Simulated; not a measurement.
# Al2O3: F on a O site, part 3 of 4

What does F on a O site do to the electrons of Al2O3? The defect is relaxed in a supercell and its densities are compared with the perfect crystal's.

DFT PBE, scalar-relativistic, plane waves, PAW. Earlier steps stand in the parts before.

## (4) The neutral defect

The input, input.yaml:

```yaml
crystal:
  lattice:
    - [-4.7605, -2.748476, 4.331867]
    - [4.7605, -2.748476, 4.331867]
    - [0.0, 5.496952, 4.331867]
  atoms:
    - { symbol: Al, position: [0.3654237035, 0.3511030039, 0.3572121172], spin: 0.2 }
    - { symbol: Al, position: [0.8522150005, 0.8531027692, 0.3533059453] }
    - { symbol: Al, position: [0.852863282, 0.3537845117, 0.8538036278] }
    - { symbol: Al, position: [0.3562317957, 0.8523948618, 0.8460919251] }
    - { symbol: Al, position: [0.1504442944, 0.1360075894, 0.1429164944], spin: 0.2 }
    - { symbol: Al, position: [0.6485339022, 0.6492673565, 0.146799954] }
    - { symbol: Al, position: [0.6488883999, 0.1452395917, 0.6539880722] }
    - { symbol: Al, position: [0.1475854084, 0.6485972476, 0.6461751846] }
    - { symbol: Al, position: [0.6475097854, 0.1454327946, 0.1438242845] }
    - { symbol: Al, position: [0.15325747, 0.664529253, 0.141954598], spin: 0.2 }
    - { symbol: Al, position: [0.1470428784, 0.149119462, 0.6470098322] }
    - { symbol: Al, position: [0.6500281459, 0.6471318931, 0.6487534565] }
    - { symbol: Al, position: [0.8370222776, 0.3481233666, 0.3580953212], spin: 0.2 }
    - { symbol: Al, position: [0.3560753929, 0.8537481782, 0.3563138902] }
    - { symbol: Al, position: [0.3521987814, 0.3543412318, 0.8530916236] }
    - { symbol: Al, position: [0.8541887918, 0.8514696447, 0.8513088768] }
    - { symbol: F, position: [0.0835376917, 0.4179269505, 0.2498573345], spin: 0.2 }
    - { symbol: O, position: [0.5979908752, 0.9034346731, 0.2500826657] }
    - { symbol: O, position: [0.5974036326, 0.4029708871, 0.7509366499] }
    - { symbol: O, position: [0.0984392687, 0.9039384559, 0.7492086594] }
    - { symbol: O, position: [0.2486164161, 0.1022575941, 0.3998620034] }
    - { symbol: O, position: [0.7491675462, 0.5965998782, 0.4033484784] }
    - { symbol: O, position: [0.7514557619, 0.096300534, 0.9028329036] }
    - { symbol: O, position: [0.250729174, 0.5984895306, 0.9022280403] }
    - { symbol: O, position: [0.3992199357, 0.252937351, 0.1001899993] }
    - { symbol: O, position: [0.9048590667, 0.7525525792, 0.0966669209] }
    - { symbol: O, position: [0.9029377428, 0.2507496019, 0.5979085775] }
    - { symbol: O, position: [0.4051968588, 0.7499067532, 0.5973177872] }
    - { symbol: O, position: [0.9051003158, 0.0993379775, 0.2497498917] }
    - { symbol: O, position: [0.4022527029, 0.5963703205, 0.2503976249] }
    - { symbol: O, position: [0.4029693262, 0.0984130431, 0.7500407905] }
    - { symbol: O, position: [0.9042330706, 0.5971807451, 0.7499873771] }
    - { symbol: O, position: [0.7481178022, 0.4027140736, 0.0991196685] }
    - { symbol: O, position: [0.2576311486, 0.9023138316, 0.0929214484] }
    - { symbol: O, position: [0.2494301955, 0.4041782388, 0.5945386255] }
    - { symbol: O, position: [0.7510815285, 0.9027503778, 0.5976334373] }
    - { symbol: O, position: [0.5991698921, 0.2438984619, 0.4070695915] }
    - { symbol: O, position: [0.0987682691, 0.7535283345, 0.400916579] }
    - { symbol: O, position: [0.0972929094, 0.2520305009, 0.9055634066] }
    - { symbol: O, position: [0.5987174047, 0.7503756836, 0.9025156914] }
magnetization:
  spin_polarized: true
basis:
  ecutwfc: 420
  fft_grid_basis: typed
kpoints:
  mp_grid: { grid: [3, 3, 3] }
hamiltonian:
  xc: pbe
  pseudopotentials: { kind: paw }
scf:
  occupations: { method: gaussian, width: 0.05 }
output:
  forces: true
  stress: false
  eigenvalues: true
  bader: true
  write_density: true
  volumetric_format: npy
  populations: true
```

Run with:

```
$ dft run input.yaml --threads 4 --pin off --max-ram 10240MiB --backend cpu --events-out ev --progress --plain --runs-dir out
```

Log:

```text
Warning: RAYON_NUM_THREADS=4 ignored (pool sized by the plan → 4); use --threads N
Engine: dft, x86_64-unknown-linux-gnu
Pseudopotentials: kind: paw
Pseudopotential: Al, paw, valence charge 3, recommended cutoff 420 eV (normal), Al.paw
Pseudopotential: F, paw, valence charge 7, recommended cutoff 420 eV (normal), F.paw
Pseudopotential: O, paw, valence charge 6, recommended cutoff 420 eV (normal), O.paw
Functional definition: PBE
  parameter kappa = 0.804
  parameter beta = 0.06672455060314922
  exchange = pbe_x(kappa = kappa, mu = beta*pi^2/3)
  correlation = pbe_c(beta = beta)
Crystal: 40 atoms, lattice volume = 340.072 Å³
Basis set: ecut = 420 eV, 6681 PW (Γ), exchange–correlation on 96×96×96 points (8 copies of the dense FFT grid, shifted against one another)
Bands: 137, of which v1, the nominal top of the filled ones, is band 97 counted from 1 (96 counted from 0)
Symmetry: 1 space group operations
Space group: P1 (ITA 1), of the structure as read, at distance tolerance 7.0e-5 Å
Magnetic group: BNS 1.1 (UNI 1), of the structure as read, at distance tolerance 7.0e-5 Å
k-points: 14 of 27 (time reversal used)
Non-local potential: Al, projectors of the file, l = 0: 2, l = 1: 2, l = 2: 1
Non-local potential: F, projectors of the file, l = 0: 2, l = 1: 2, l = 2: 1
Non-local potential: O, projectors of the file, l = 0: 2, l = 1: 2, l = 2: 1
PAW form: soft (Blöchl's): semilocal exchange-correlation on the pseudo side does not see the compensation charge
PAW one-centre angular grid: Al, 110 points (default); XC on 64 Gauss nodes
PAW one-centre angular grid: F, 110 points (default); XC on 64 Gauss nodes
PAW one-centre angular grid: O, 110 points (default); XC on 64 Gauss nodes
Initial density: superposition of atomic densities (chi_scale 0.1, normalization cell, long waves kept (reshape's long-wave potential 0.31 eV rms))
Starting moments: Σ|m| = 1 μB on 5 of 40 sites
Initial wavefunctions: pseudopotential atomic-orbital guess
Functional: x = pbe(κ = 0.804, μ = 0.2195149727645171), c = pbe(β = 0.06672455060314922)
SCF iter   1: F=—  HF=-22534.879578 eV  |F-HF|=—  |Δ(HF+E_count)|=         —  Δρ=7.22e-2 (↑7.22e-2 ↓7.00e-2)  dr2=7.03e1  dr2_m=5.92e-2  M=0.035 μB ∫|m|=0.132 μB  β_m=0.30  ethr=3.10e-3  ⟨swp⟩=6.8  Hψ=17417  notcnv=0  defer=356
preconditioner: auto → Resta (q_TF=auto, 2.482 Å⁻¹)  ε∞=3.3  [insulator: Δε(μ)=0.103 eV  Ē_g=18.491 eV  σ=0.050 eV  W_gap=0.81  n_scr=86 (ndim 8)  ℏωp=28.0 eV  f_vac=0.000  D(μ)=2.37/eV (n_scr^D=6)  ε∞_Penn≈3.3]
spin=Collinear: Resta preconditioning applied to the charge; magnetization (m = ρ↑ − ρ↓) channel mixes plain (no charge-response kernel on spin).
SCF iter   2: F=—  HF=-22518.864633 eV  |F-HF|=—  |Δ(HF+E_count)|=    1.60e1  Δρ=3.17e-2 (↑3.17e-2 ↓3.11e-2)  dr2=1.62e1  dr2_m=3.17e-2  M=0.028 μB ∫|m|=0.110 μB  β_m=0.30  ethr=3.10e-3  ⟨swp⟩=3.0  Hψ=7460  notcnv=0  defer=960
SCF iter   3: F=—  HF=-22514.766206 eV  |F-HF|=—  |Δ(HF+E_count)|=    4.10e0  Δρ=1.76e-2 (↑1.70e-2 ↓1.76e-2)  dr2=2.30e0  dr2_m=1.63e-2  M=0.030 μB ∫|m|=0.095 μB  β_m=0.30  ethr=3.10e-3  ⟨swp⟩=3.2  Hψ=7005  notcnv=0  defer=954
SCF iter   4: F=—  HF=-22514.340227 eV  |F-HF|=—  |Δ(HF+E_count)|=   4.26e-1  Δρ=6.40e-3 (↑6.29e-3 ↓6.40e-3)  dr2=2.45e-1  dr2_m=8.33e-3  M=0.033 μB ∫|m|=0.079 μB  β_m=0.30  ethr=1.19e-3  ⟨swp⟩=3.5  Hψ=6887  notcnv=0  defer=956
SCF iter   5: F=—  HF=-22514.339269 eV  |F-HF|=—  |Δ(HF+E_count)|=   9.58e-4  Δρ=2.00e-3 (↑2.00e-3 ↓1.69e-3)  dr2=2.51e-2  dr2_m=4.42e-3  M=0.030 μB ∫|m|=0.064 μB  β_m=0.30  ethr=1.27e-4  ⟨swp⟩=3.6  Hψ=6202  notcnv=0  defer=956
SCF iter   6: F=—  HF=-22514.342552 eV  |F-HF|=—  |Δ(HF+E_count)|=   3.28e-3  Δρ=1.31e-3 (↑8.35e-4 ↓1.31e-3)  dr2=3.71e-3  dr2_m=2.42e-3  M=0.023 μB ∫|m|=0.050 μB  β_m=0.30  ethr=1.30e-5  ⟨swp⟩=2.0  Hψ=5992  notcnv=0  defer=956
SCF iter   7: F=—  HF=-22514.344976 eV  |F-HF|=—  |Δ(HF+E_count)|=   2.42e-3  Δρ=7.69e-4 (↑6.17e-4 ↓7.69e-4)  dr2=5.79e-4  dr2_m=1.34e-3  M=0.018 μB ∫|m|=0.039 μB  β_m=0.30  ethr=1.92e-6  ⟨swp⟩=2.0  Hψ=5244  notcnv=0  defer=956
Mixer restart at iter 7: flushing history
spin-set hold released at iteration 7 (site moments contracting): the magnetisation degrees of freedom join the quasi-Newton model from the next iteration; the mixer history was flushed
SCF iter   8: F=—  HF=-22514.345488 eV  |F-HF|=—  |Δ(HF+E_count)|=   5.11e-4  Δρ=5.39e-4 (↑4.84e-4 ↓5.39e-4)  dr2=2.89e-4  dr2_m=7.36e-4  M=0.014 μB ∫|m|=0.031 μB  β_m=0.65  ethr=3.00e-7  ⟨swp⟩=2.2  Hψ=5001  notcnv=0  defer=956
SCF iter   9: F=—  HF=-22514.346278 eV  |F-HF|=—  |Δ(HF+E_count)|=   7.91e-4  Δρ=1.02e-4 (↑5.13e-5 ↓1.02e-4)  dr2=3.74e-5  dr2_m=7.38e-6  M=0.002 μB ∫|m|=0.006 μB  β_m=0.62  ethr=1.50e-7  ⟨swp⟩=2.1  Hψ=5648  notcnv=0  defer=956
SCF iter  10: F=—  HF=-22514.347081 eV  |F-HF|=—  |Δ(HF+E_count)|=   8.03e-4  Δρ=2.61e-5 (↑2.61e-5 ↓2.45e-5)  dr2=3.44e-6  dr2_m=1.32e-6  M=0.001 μB ∫|m|=0.002 μB  β_m=0.77  ethr=1.94e-8  ⟨swp⟩=2.0  Hψ=5814  notcnv=0  defer=956
SCF iter  11: F=—  HF=-22514.347086 eV  |F-HF|=—  |Δ(HF+E_count)|=   4.52e-6  Δρ=7.51e-6 (↑5.92e-6 ↓7.51e-6)  dr2=3.19e-7  dr2_m=6.78e-8  M=0.000 μB ∫|m|=0.001 μB  β_m=0.86  ethr=1.78e-9  ⟨swp⟩=2.1  Hψ=5592  notcnv=0  defer=956
SCF iter  12: F=—  HF=-22514.347086 eV  |F-HF|=—  |Δ(HF+E_count)|=   3.45e-7  Δρ=2.86e-6 (↑2.86e-6 ↓2.85e-6)  dr2=7.51e-8  dr2_m=2.40e-9  M=0.000 μB ∫|m|=0.000 μB  β_m=0.76  ethr=5.18e-11  ⟨swp⟩=18.7  Hψ=27234  notcnv=0
SCF iter  13: F=—  HF=-22514.347086 eV  |F-HF|=—  |Δ(HF+E_count)|=   9.13e-9  Δρ=7.34e-7 (↑7.34e-7 ↓7.28e-7)  dr2=2.58e-9  dr2_m=1.07e-9  M=0.000 μB ∫|m|=0.000 μB  β_m=0.88  ethr=3.89e-11  ⟨swp⟩=3.0  Hψ=8984  notcnv=0
SCF iter  14: F=-22514.347086 eV  HF=-22514.347086 eV  |F-HF|=2.80e-10  |Δ(HF+E_count)|=   2.69e-9  Δρ=2.32e-7 (↑2.32e-7 ↓2.18e-7)  dr2=4.43e-10  dr2_m=2.01e-11  M=-0.000 μB ∫|m|=0.000 μB  ethr=1.34e-12  ⟨swp⟩=2.0  Hψ=6650  notcnv=0
SCF 1 converged in 14 iterations: F = -22514.347086 eV  dr2 = 4.43e-10
WARN: the starting moments were not kept: the SCF closed with an absolute magnetisation of 8.4e-6 μB, where they sum to 1 μB in size (5 sites). That is at most 0.1 of that sum. Measured as dr2_m measures the in/out step, that magnetisation stands 4.1e-12 eV from none, at or under the dr2_threshold of 1.0e-7 eV: it is no larger than a step whose dr2_m would equal this threshold. The system may hold no moment; this SCF shows only that its start led to no more than that. To try another start: raise the starting moments (crystal.atoms[].spin, magnetization.per_species, magnetization.initial_magnetization, or on a non-collinear deck that types none of these the spinor_matrix: blocks that start its atoms; where the total moment is fixed, keep their sum and leave initial_magnetization as it is; typed ones take the place of any that the run laid by itself, positive ones on a crystal's lanthanoids without a Hubbard term where scf.initial_density.shell_occupations: [] is typed) or, if the notice of its spin-set hold's release reads "site moments contracting" or "site moments show no strong build", lengthen the hold (scf.mixing.spin_hold: { on: { confirm: 4 } }). Each may lead to a state that holds a moment. A second SCF, from the converged charge density, with the starting moments and any scf.initial_density.shell_occupations laid on it anew, would have followed, and was not run: the deck does not ask for one (magnetization.retry_lost_moments is false, the default). To let it run, set magnetization.retry_lost_moments: true and run the deck again, where that key's refused combinations let it; where memory then withholds it, that run's warning says so.
SCF converged after 14 iterations
Magnetization: -0.0000 μB (96.5000 up, 96.5000 down)
Absolute magnetization: 0.0000 μB (∫|ρ↑−ρ↓|, with the PAW one-centre terms)
Spin contamination: 0.0000 ħ² per cell (⟨S²⟩ above its minimum at these occupations)
Per-site moments (μB) at R_I (Å): [(-9.790662299238209e-8, 0.7406394854520514), (-2.3111554281769542e-8, 0.7625106288541877), (-1.525853240310911e-8, 0.7635770826069582), (-1.6689819697940707e-8, 0.7608286977044963), (-9.812317731251865e-8, 0.740578901604919), (-2.3225836154665668e-8, 0.7624867843802449), (-1.6629759555607258e-8, 0.7606234421306249), (-1.5213762434090545e-8, 0.7634902397095807), (-2.46245866767313e-8, 0.7559231421719191), (-8.474658365378754e-8, 0.7596841564758576), (-2.0287484227371103e-8, 0.7619991822236958), (-9.657523769906278e-9, 0.7642346000808541), (-8.49348380660375e-8, 0.7597254015249764), (-2.4495239391706243e-8, 0.7558539721038521), (-2.0346754254633484e-8, 0.7619957062200806), (-9.686603116290187e-9, 0.7640170582193287), (-3.791588934335182e-7, 0.7895037200392262), (3.955740376379049e-9, 0.7607900808557678), (1.6254230365068892e-8, 0.7649926492384161), (1.679758626399343e-8, 0.7649992351803437), (2.925611548066382e-7, 0.7685245421852639), (2.0567530791992013e-7, 0.760167356053585), (4.833780242907997e-9, 0.7559231421719191), (1.5191048981503635e-7, 0.7596841564758576), (2.956504033281853e-7, 0.768347705577635), (2.03847578825722e-7, 0.7601010135967294), (1.5220592793199986e-7, 0.7597254015249764), (4.9305463389813e-9, 0.7558539721038521), (3.24231421609103e-7, 0.7627053410991778), (3.2364412703602325e-7, 0.7625685075672348), (3.158455869777615e-8, 0.7606234421306249), (-8.041727353240012e-9, 0.7634902397095807), (1.8966846838184638e-7, 0.7657737105048498), (3.558978986889509e-7, 0.740578901604919), (1.7251444806762972e-7, 0.7607911616892504), (9.67032936884081e-9, 0.7625106288541877), (3.564879992713268e-7, 0.7406394854520514), (1.8777601329389052e-7, 0.7657212381912841), (1.7175190965823677e-7, 0.7609411369816786), (9.311905793109556e-9, 0.7624867843802449)]
Free energy (F): -22514.347086 eV
Harris-Foulkes:  -22514.347086 eV  (|F-HF|=2.80e-10)
Internal energy: -22514.344287 eV  (E = F + TS)
E sigma→0 (E₀):  -22514.345687 eV
Entropy (-TS):   -0.002799 eV (-0.070 meV/atom)
Fermi energy:    14.997112 eV
--- Per-component energies (eV) ---
  E_band       = 250.277483
  E_kinetic    = 4778.309901
  E_local      = -8146.629683  (includes V_loc(G=0)·N_el)
  E_nonlocal   = 1325.976222
  E_hartree    = 3030.174153
  E_xc         = -2464.802687
  E_vxc        = -2802.201104  (∫ρ·V_xc dr)
  E_paw        = -11330.840249  (= ΣΔE_a)
  E_vpaw       = -965.586689  (= ΣTr[D̂ρ^β])
  E_aug_tail   = 0.060016  (compensation charges beyond the density's cutoff)
  E_ewald      = -9706.591961
  E_smearing   = -0.002799  (= −TS)
  E_closure    = -0.000000  (closes the sum)
  Σ components = -22514.347086   (vs F -22514.347086, Δ=0.00e0)
--- Forces (eV/Å), atoms counted from 1 ---
  atom   1  Al    -0.02624851     0.00245507    -0.00127854
  atom   2  Al     0.02541500     0.00932062     0.01555300
  atom   3  Al     0.00252549    -0.00805021    -0.01976728
  atom   4  Al     0.00877266    -0.00208299     0.01194908
  atom   5  Al    -0.02269749    -0.00364254    -0.00093699
  atom   6  Al     0.02431861    -0.00517571    -0.02227546
  atom   7  Al     0.00364900     0.00004253    -0.00688538
  atom   8  Al    -0.00135801     0.02008226     0.02825629
  atom   9  Al     0.00667997     0.01057921    -0.01513171
  atom  10  Al    -0.00136946    -0.02860618     0.01624113
  atom  11  Al    -0.01886077    -0.00268659     0.00137787
  atom  12  Al     0.01142665     0.02008802     0.00939417
  atom  13  Al     0.00419809     0.02286641    -0.01522528
  atom  14  Al     0.01736540    -0.02207435     0.02190262
  atom  15  Al    -0.01544894    -0.00522382     0.00436829
  atom  16  Al     0.00924616    -0.02386812    -0.00661057
  atom  17  F      0.03859717     0.00244739     0.00413412
  atom  18  O     -0.02100066    -0.00375448     0.00437023
  atom  19  O     -0.00094811    -0.00094808     0.00149105
  atom  20  O      0.00271292    -0.00727291    -0.00202017
  atom  21  O      0.01434314    -0.00095455    -0.00234768
  atom  22  O     -0.02876028    -0.01838447    -0.00115860
  atom  23  O      0.00773216     0.00320164     0.01018070
  atom  24  O      0.00575777     0.02156088    -0.01356582
  atom  25  O      0.01526539     0.00765303    -0.00098346
  atom  26  O     -0.03616844     0.02661084     0.00033721
  atom  27  O      0.00218259    -0.02136682     0.00881328
  atom  28  O      0.01019818    -0.00662753    -0.01422173
  atom  29  O     -0.00293000    -0.01999983     0.00686687
  atom  30  O      0.00584532     0.02085385    -0.01118890
  atom  31  O      0.01278033     0.00026603    -0.00114081
  atom  32  O     -0.01322378     0.00279182     0.00201647
  atom  33  O     -0.01837536     0.00068960     0.02404073
  atom  34  O      0.00832155     0.01755978     0.00930330
  atom  35  O      0.00755381    -0.00666352    -0.01087625
  atom  36  O     -0.00961306    -0.01087421    -0.00684143
  atom  37  O      0.00918821    -0.00762489    -0.00794002
  atom  38  O     -0.02760929     0.00174601    -0.02867889
  atom  39  O      0.00479863     0.00852964     0.00519038
  atom  40  O     -0.01427086     0.00654300     0.00327856
  max |Σ_I F_I| component: 9.62e-6 eV/Å
--- Band table (eV; the first three rows and the last of 28) ---
  k-point 0 ↑: bands = ["-16.3601", "-11.3792", "-10.3963", "-10.2568", "-10.1996", "-9.7372", "-9.5840", "-9.5238", "-9.4394", "-9.4298", "-9.3439", "-9.2502", "-9.1843", "-9.1763", "-9.1127", "-9.0593", "-8.9283", "-8.8609", "-8.8587", "-8.7144", "-8.5552", "-8.5124", "-8.4486", "-8.4457", "0.4119", "0.9932", "1.0694", "1.6267", "1.6538", "1.8074", "1.9585", "1.9618", "2.0638", "2.1879", "2.3517", "2.4582", "2.7987", "3.0191", "3.0529", "3.0720", "3.1276", "3.2435", "3.3644", "3.4125", "3.4924", "3.5349", "3.5525", "3.7016", "3.7157", "3.8252", "4.0095", "4.0200", "4.1899", "4.3650", "4.3797", "4.5163", "4.6460", "4.8337", "5.0214", "5.1256", "5.2940", "5.3095", "5.4164", "5.5078", "5.7825", "5.7881", "5.9863", "5.9958", "6.0546", "6.1931", "6.3108", "6.3303", "6.3797", "6.4048", "6.4294", "6.4308", "6.4519", "6.4663", "6.4859", "6.5712", "6.6764", "6.7093", "6.7541", "6.8496", "6.8683", "6.9602", "6.9872", "7.0191", "7.1643", "7.2163", "7.4335", "7.4675", "7.4845", "7.6626", "7.6666", "7.7125", "13.6834", "16.4500", "16.9903", "17.1469", "17.2731", "17.3246", "17.4369", "17.4579", "17.4730", "17.5657", "17.5773", "17.9037", "18.0247", "18.1674", "18.1695", "18.5551", "18.7890", "18.8839", "18.9184", "18.9838", "19.0173", "19.0376", "19.0449", "19.1568", "19.2690", "19.3237", "19.3739", "20.0054", "20.0471", "20.1433", "20.3757", "20.4149", "20.4805", "20.4953", "20.5350", "20.5886", "20.7062", "20.8073", "20.8381", "20.9242", "20.9714"]
[... 3 lines left out ...]
--- Löwdin populations: 40 sites ---
  site symbol       q [e]    m [muB]
     0     Al      1.7256    -0.0000
     1     Al      1.7283    -0.0000
     2     Al      1.7257    -0.0000
     3     Al      1.7243    -0.0000
     4     Al      1.7254    -0.0000
     5     Al      1.7284    -0.0000
     6     Al      1.7243    -0.0000
     7     Al      1.7256    -0.0000
     8     Al      1.7286    -0.0000
     9     Al      1.7255    -0.0000
    10     Al      1.7285    -0.0000
    11     Al      1.7275    -0.0000
    12     Al      1.7255    -0.0000
    13     Al      1.7287    -0.0000
    14     Al      1.7284    -0.0000
    15     Al      1.7274    -0.0000
    16      F      7.3926    -0.0000
    17      O      6.8021    -0.0000
    18      O      6.8025     0.0000
    19      O      6.8026     0.0000
    20      O      6.8007     0.0000
    21      O      6.8055     0.0000
    22      O      6.8037     0.0000
    23      O      6.8038     0.0000
    24      O      6.8008     0.0000
    25      O      6.8056     0.0000
    26      O      6.8038     0.0000
    27      O      6.8037     0.0000
    28      O      6.8006     0.0000
    29      O      6.8006     0.0000
    30      O      6.8047     0.0000
    31      O      6.8024    -0.0000
    32      O      6.8039     0.0000
    33      O      6.8099     0.0000
    34      O      6.8046     0.0000
    35      O      6.8028     0.0000
    36      O      6.8099     0.0000
    37      O      6.8039     0.0000
    38      O      6.8045     0.0000
    39      O      6.8028     0.0000
  spilling = 0.007742 (of n_electrons = 193.000000)
--- Bader charges: 40 sites ---
  site symbol  charge [e]  shift [e]    m [muB]
     0     Al      2.5224     0.0022     0.0000
     1     Al      2.5394     0.0019     0.0000
     2     Al      2.5406     0.0019     0.0000
     3     Al      2.5441     0.0020     0.0000
     4     Al      2.5226     0.0022     0.0000
     5     Al      2.5394     0.0019     0.0000
     6     Al      2.5440     0.0019     0.0000
     7     Al      2.5406     0.0019     0.0000
     8     Al      2.5340     0.0019     0.0000
     9     Al      2.5339     0.0021     0.0000
    10     Al      2.5397     0.0019     0.0000
    11     Al      2.5422     0.0019     0.0000
    12     Al      2.5340     0.0021     0.0000
    13     Al      2.5340     0.0019     0.0000
    14     Al      2.5398     0.0019     0.0000
    15     Al      2.5423     0.0019     0.0000
    16      F     -1.0232     0.0011     0.0000
    17      O     -1.7192     0.0014     0.0000
    18      O     -1.7159     0.0013     0.0000
    19      O     -1.7160     0.0013     0.0000
    20      O     -1.7276     0.0012     0.0000
    21      O     -1.7199     0.0013     0.0000
    22      O     -1.7212     0.0014     0.0000
    23      O     -1.7195     0.0014     0.0000
    24      O     -1.7275     0.0012     0.0000
    25      O     -1.7199     0.0013     0.0000
    26      O     -1.7198     0.0014     0.0000
    27      O     -1.7213     0.0014     0.0000
    28      O     -1.7226     0.0013     0.0000
    29      O     -1.7226     0.0013     0.0000
    30      O     -1.7176     0.0013     0.0000
    31      O     -1.7161     0.0013     0.0000
    32      O     -1.7200     0.0013     0.0000
    33      O     -1.7257     0.0015     0.0000
    34      O     -1.7216     0.0013     0.0000
    35      O     -1.7140     0.0013     0.0000
    36      O     -1.7258     0.0014     0.0000
    37      O     -1.7203     0.0013     0.0000
    38      O     -1.7214     0.0013     0.0000
    39      O     -1.7140     0.0013     0.0000
  estimated error of the sums over rays = 5.3e-4 e
```

Run time: 95 s. Hardware: 4 threads of AMD EPYC 9R45 (Zen 5), shared host; peak memory 1.8 GiB.

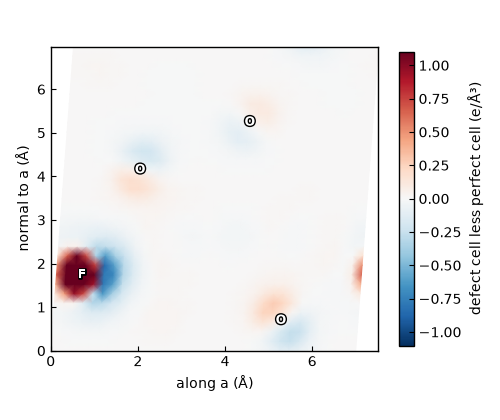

Density of the defect cell less that of the perfect one in a lattice plane of the grid's cell (edges 7.00 and 7.00 Å, at 0.403 of the third edge), which holds F and O; moved atoms show as pairs of gain and loss.

(Continued in part 4 of 4.)
